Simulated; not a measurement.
**LaCo2As2: single-point calculation (part 1 of 2)**

System: LaCo2As2 (5 atoms in the cell).
Method: DFT LDA, scalar-relativistic, plane waves, PAW, spin-polarised.

The structure derives from an entry of the Crystallography Open Database. Figures and captions count atoms from 1; the log counts them from 0 in places.

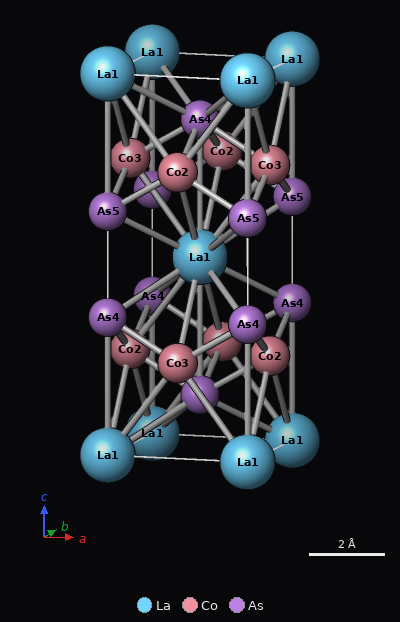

*The input geometry (ball-and-stick view of the cell 2 times as large as that of the calculation, set on its symmetry axes, seen slightly off an axis; atoms are numbered from 1 in the order of the input).*

The input
```yaml
crystal:
  lattice:
    - [-1.9776751399, 1.9776751399, 5.2001454798]
    - [1.9776751399, -1.9776751399, 5.2001454798]
    - [1.9776751399, 1.9776751399, -5.2001454798]
  atoms:
    - { symbol: La, position: [0.0, 0.0, 0.0] }
    - { symbol: Co, position: [0.75, 0.25, 0.5], spin: 1.5 }
    - { symbol: Co, position: [0.25, 0.75, 0.5], spin: -1.5 }
    - { symbol: As, position: [0.3609342552, 0.3609342552, 0.0] }
    - { symbol: As, position: [0.6390657448, 0.6390657448, 0.0] }
basis:
  ecutwfc: 420
  ecutrho_ratio: 4
kpoints:
  mp_grid: { grid: [14, 14, 14] }
hamiltonian:
  xc: lda
scf:
  occupations: { method: gaussian, width: 0.05 }
  lower_state_search: "off"
output:
  forces: true
  stress: true
  eigenvalues: true
  populations: true
magnetization:
  spin_polarized: true
```

Command:
```bash
dft run input.yaml --threads 2 --pin off --max-ram 5120MiB --backend cpu --events-out ev --progress --plain --runs-dir out
```

Output
```
basis.fft_grid_basis auto: the FFT boxes are laid along the combinations [[1, 0, 1], [0, 1, 1], [0, 0, 1]] of the cell's own vectors, 3.955, 3.955 and 5.905 Å long. The dense box has 27×27×40 points. Along the cell's own vectors, as sized, it would have 40×40×40, 2.19 times as many. Of the 8 symmetry operations that the crystal satisfies within crystal.symmetry.tolerance (time reversal apart; of a slab, those that keep its plane) the dense box along the cell's own vectors carries 8, and the one as laid loses 6 of those. basis.fft_grid_basis: typed keeps the cell's own vectors: state it where this run's energies or levels are differenced outside the engine with another run's, or held beside a run that keeps those vectors.
La: projections on atomic orbitals take those of the free atom [Kr 4d10] 4f0 5s2 5p6 5d1 6s2, of charge +0.00 (hamiltonian.pseudopotentials.projection_atoms); the dataset's partial waves leave at most 1.9e-5 of an orbital's norm unspanned inside its sphere
Engine: dft, x86_64-unknown-linux-gnu
Pseudopotentials: kind: paw
Pseudopotential: La, paw, valence charge 11, recommended cutoff 420 eV (normal), La.paw
Pseudopotential: Co, paw, valence charge 17, recommended cutoff 420 eV (normal), Co.paw
Pseudopotential: As, paw, valence charge 15, recommended cutoff 420 eV (normal), As.paw
Functional definition: SPW92
  exchange = slater_x
  correlation = pw_c
Crystal: 5 atoms, lattice volume = 81.355 Å³
Basis set: ecut = 420 eV, 1597 PW (Γ), FFT grids on a1+a3, a2+a3, a3
Bands: 47, of which v1, the nominal top of the filled ones, is band 38 counted from 1 (37 counted from 0)
Symmetry: 8 space group operations
Space group: I-4m2 (ITA 119), of the structure as read, at distance tolerance 4.3e-5 Å
Magnetic group: BNS 139.538 (UNI 1198), of the structure as read, at distance tolerance 4.3e-5 Å
k-points: 244 of 2744 (time reversal used)
Non-local potential: La, projectors of the file, l = 0: 3, l = 1: 2, l = 2: 2, l = 3: 3
Non-local potential: Co, projectors of the file, l = 0: 3, l = 1: 2, l = 2: 3, l = 3: 1
Non-local potential: As, projectors of the file, l = 0: 2, l = 1: 2, l = 2: 3, l = 3: 1
PAW form: soft (Blöchl's): semilocal exchange-correlation on the pseudo side does not see the compensation charge
PAW frozen core: La, regenerated for the run's functional, and the local potential with it (the file was generated under x = pbe(κ = 0.804, μ = 0.2195149727645171), c = pbe(β = 0.06672455060314922))
PAW frozen core: Co, regenerated for the run's functional, and the local potential with it (the file was generated under x = pbe(κ = 0.804, μ = 0.2195149727645171), c = pbe(β = 0.06672455060314922))
PAW frozen core: As, regenerated for the run's functional, and the local potential with it (the file was generated under x = pbe(κ = 0.804, μ = 0.2195149727645171), c = pbe(β = 0.06672455060314922))
PAW one-centre angular grid: La, 590 points (default); XC on 64 Gauss nodes
PAW one-centre angular grid: Co, 590 points (default); XC on 64 Gauss nodes
PAW one-centre angular grid: As, 590 points (default); XC on 64 Gauss nodes
Initial density: superposition of atomic densities (chi_scale 0.1, normalization cell, long waves kept (reshape's long-wave potential 0.00 eV rms))
Starting moments: Σ|m| = 3 μB on 2 of 5 sites
Starting magnetic order: antiferromagnet; an inversion exchanges its spin sublattices: spin-degenerate at every k-point
Initial wavefunctions: pseudopotential atomic-orbital guess
Functional: x = slater, c = lda
```

Run time: the LDA single point behind this (5 atoms in its input) took 5.8 min on 2 threads of Intel Xeon Platinum 8259CL (Skylake/Cascade Lake), with a peak memory of 1.4 GiB. The host was shared, so the time is rough. The program was a development build.
